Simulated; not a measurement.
**Geometry relaxation, with input and output: BH3O3**

The run: geometry relaxation of BH3O3. Method and program: RKS PBE0-D4/def2-TZVP.

Figures and captions count atoms from 1; the log counts them from 0 in places.

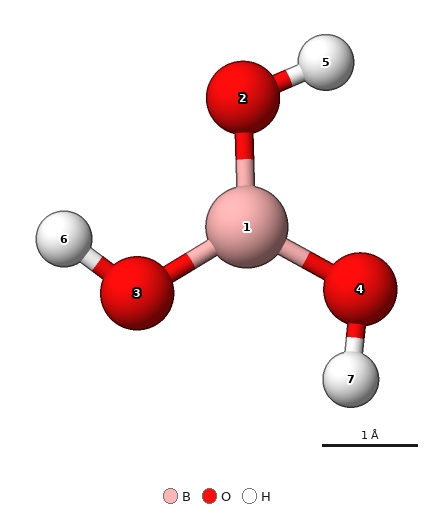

Fig. 1: The starting structure (ball-and-stick view, seen at a tilt; atoms are numbered from 1 in the order of the input). Bond lengths as drawn: B–O 1.37 Å and H–O 0.96 Å.

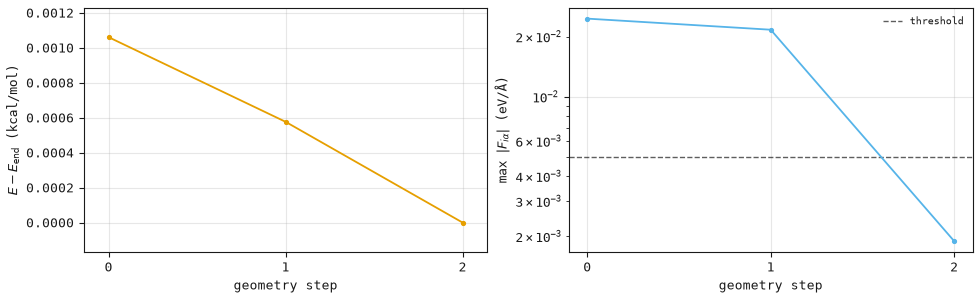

Fig. 2: Progress of the relaxation, step by step (the first geometry is step 0 here and step 1 in the log). No atom moves by more than 0.005 Å after the best rigid fit. The energy falls by next to nothing (0.0 kcal/mol) in 2 geometry steps. Largest force component: 0.025 eV/Å at the start, 0.0019 eV/Å at the end.

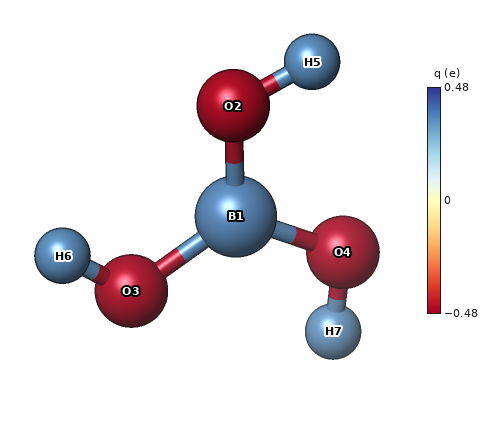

Fig. 3: Mulliken charges, as the colour of each atom (ball-and-stick view, seen at a tilt; atoms are numbered from 1 in the order of the input; Mulliken charges depend strongly on the basis). By element: B +0.35, O −0.45 and H +0.34 e.

These pictures come from the run below.

### Input file
```yaml
crystal:
  periodic: [false, false, false]
  atoms:
    - {symbol: B, position_ang: [0.141251, -1.385284, 0.483730]}
    - {symbol: O, position_ang: [1.480880, -1.298389, 0.228331]}
    - {symbol: O, position_ang: [-0.359082, -0.928953, 1.670294]}
    - {symbol: O, position_ang: [-0.696208, -1.931439, -0.446542]}
    - {symbol: H, position_ang: [1.707527, -1.652902, -0.634102]}
    - {symbol: H, position_ang: [0.325311, -0.563873, 2.235113]}
    - {symbol: H, position_ang: [-1.610115, -1.935622, -0.154384]}
basis:
  gaussian: {orbitals: def2-TZVP}
hamiltonian: {xc: pbe0, dispersion: d4}
relax: {f_tol: 0.005, max_steps: 200}
```

Launch command:
```bash
dft run in.yaml --threads 8 --pin off --events-out ev --progress --plain --max-ram 19148MiB
```

### The program's output
```
Functional definition: PBE0
  name "PBE0"
  cite "Adamo & Barone, J. Chem. Phys. 110, 6158 (1999) doi:10.1063/1.478522"
  cite "Perdew, Burke & Ernzerhof, Phys. Rev. Lett. 77, 3865 (1996) doi:10.1103/PhysRevLett.77.3865"
  parent pbe
  parameter a = 0.25
  parameter kappa = 0.804
  parameter beta = 0.06672455060314922
  exchange = (1 - a)*pbe_x(kappa = kappa, mu = beta*pi^2/3) + a*exact_x
  correlation = pbe_c(beta = beta)
754 factors; their error is unknown
mean field evaluation 1: about -6857.2019 eV, gradient 7.7e1 eV
mean field evaluation 2: about -6849.1609 eV, gradient 1.0e2 eV
mean field evaluation 4: about -6866.2629 eV, gradient 1.4e0 eV
mean field evaluation 8: about -6866.2814 eV, gradient 3.3e-1 eV
mean field evaluation 16: about -6866.2815 eV, gradient 2.0e-5 eV
mean field -6866.28147977 eV, -252.3311902487 hartree, gradient 2.0e-5 eV, S^2 0.000000; 0 other end points of the search recorded, 0 dependent functions left out
the calculation of the forces begins
reference -6866.28150482 eV, -252.3311911694 hartree; 16, 16 occupied and 126, 126 virtual orbitals, 754 factors
relax step   1: F+E_penalty+E_count = -6866.35110918 eV  Δ(F+E_penalty+E_count) = +0.000e0 eV  max|allowed force component| = 2.459e-2 eV/Å  Δτ_max = 0.0000 Å  (25 SCF iters, accepted)
these checks for a lower state are left out or cut short: starts, cluster_reference, orbital_swaps, neighbouring_geometries, increment
754 factors; their error is unknown
mean field -6866.28150073 eV, -252.3311910190 hartree, gradient 1.4e-5 eV, S^2 0.000000; 0 other end points of the search recorded, 0 dependent functions left out
the calculation of the forces begins
reference -6866.28152578 eV, -252.3311919398 hartree; 16, 16 occupied and 126, 126 virtual orbitals, 754 factors
relax step   2: F+E_penalty+E_count = -6866.35112997 eV  Δ(F+E_penalty+E_count) = -2.079e-5 eV  max|allowed force component| = 2.164e-2 eV/Å  Δτ_max = 0.0020 Å  (31 SCF iters, accepted)
these checks for a lower state are left out or cut short: starts, cluster_reference, orbital_swaps, neighbouring_geometries, increment
754 factors; their error is unknown
mean field -6866.28152698 eV, -252.3311919837 hartree, gradient 1.4e-5 eV, S^2 0.000000; 0 other end points of the search recorded, 0 dependent functions left out
the calculation of the forces begins
reference -6866.28155204 eV, -252.3311929046 hartree; 16, 16 occupied and 126, 126 virtual orbitals, 754 factors
relax step   3: F+E_penalty+E_count = -6866.35115500 eV  Δ(F+E_penalty+E_count) = -2.503e-5 eV  max|allowed force component| = 1.893e-3 eV/Å  Δτ_max = 0.0019 Å  (31 SCF iters, accepted)
754 factors; their error is unknown
mean field evaluation 32: about -6866.2668 eV, gradient 7.8e-5 eV
mean field -6866.28152698 eV, -252.3311919837 hartree, gradient 1.4e-5 eV, S^2 0.000000; 1 other end points of the search recorded, 0 dependent functions left out
the calculation of the forces begins
reference -6866.28155204 eV, -252.3311929046 hartree; 16, 16 occupied and 126, 126 virtual orbitals, 754 factors
Total energy: -6866.35118006 eV, -252.3337516872 hartree
Atom 0 at     0.141371    -1.385256     0.483247 Å, force     0.000545     0.000347    -0.000002 eV/Å
Atom 1 at     1.480619    -1.298292     0.228080 Å, force    -0.001893    -0.000039     0.000716 eV/Å
Atom 2 at    -0.359402    -0.926071     1.668415 Å, force     0.000225    -0.000640    -0.001828 eV/Å
Atom 3 at    -0.697078    -1.931369    -0.446797 Å, force     0.001319     0.000411     0.000667 eV/Å
Atom 4 at     1.709174    -1.652650    -0.633810 Å, force    -0.000087    -0.000049    -0.000091 eV/Å
Atom 5 at     0.325328    -0.566347     2.236214 Å, force     0.000344    -0.000065     0.000146 eV/Å
Atom 6 at    -1.610448    -1.936478    -0.152909 Å, force    -0.000454     0.000035     0.000393 eV/Å
Dipole moment:    -0.000051     0.000078    -0.000058 e Å
```

### Trajectory as extended XYZ (Å, eV, eV/Å), 3 frames, from step=1 to step=3
```
7
Properties=species:S:1:pos:R:3:forces:R:3 step=1 energy=-6866.35111
B     0.1413   -1.3853    0.4837    0.0246  -0.0064   0.0168
O     1.4809   -1.2984    0.2283   -0.0176   0.0009  -0.0022
O    -0.3591   -0.9290    1.6703    0.0023   0.0097  -0.0121
O    -0.6962   -1.9314   -0.4465   -0.0116  -0.0018  -0.0105
H     1.7075   -1.6529   -0.6341    0.0038   0.0037   0.0026
H     0.3253   -0.5639    2.2351   -0.0005  -0.0048   0.0036
H    -1.6101   -1.9356   -0.1544   -0.0010  -0.0013   0.0018
7
Properties=species:S:1:pos:R:3:forces:R:3 step=2 energy=-6866.35113
B     0.1416   -1.3868    0.4843    0.0086   0.0216  -0.0025
O     1.4808   -1.2983    0.2284   -0.0097  -0.0080   0.0013
O    -0.3593   -0.9272    1.6693    0.0028  -0.0033  -0.0019
O    -0.6965   -1.9314   -0.4466   -0.0047  -0.0086  -0.0019
H     1.7078   -1.6522   -0.6342    0.0037   0.0014   0.0015
H     0.3255   -0.5648    2.2354   -0.0010  -0.0025   0.0020
H    -1.6103   -1.9357   -0.1542    0.0002  -0.0007   0.0016
7
Properties=species:S:1:pos:R:3:forces:R:3 step=3 energy=-6866.35116
B     0.1414   -1.3853    0.4832    0.0005   0.0003   0.0000
O     1.4806   -1.2983    0.2281   -0.0019   0.0000   0.0007
O    -0.3594   -0.9261    1.6684    0.0002  -0.0006  -0.0018
O    -0.6971   -1.9314   -0.4468    0.0013   0.0004   0.0007
H     1.7092   -1.6526   -0.6338   -0.0001   0.0000  -0.0001
H     0.3253   -0.5663    2.2362    0.0003  -0.0001   0.0001
H    -1.6104   -1.9365   -0.1529   -0.0005   0.0000   0.0004
```

### Summary

```tsv
quantity	value
outcome	converged
total energy	−6866.3512 eV
mean-field energy	−6866.2816 eV
dispersion energy	−0.0696 eV
SCF solution under orbital rotations	stable
largest force (length of the vector) at the end	0.002 eV/Å
dipole moment	0.00 D
hardware	8 threads of AMD EPYC, 31 GiB of memory available, shared host
wall time	1.2 s (CPU time 7.5 s)
peak memory	0.55 GiB
```
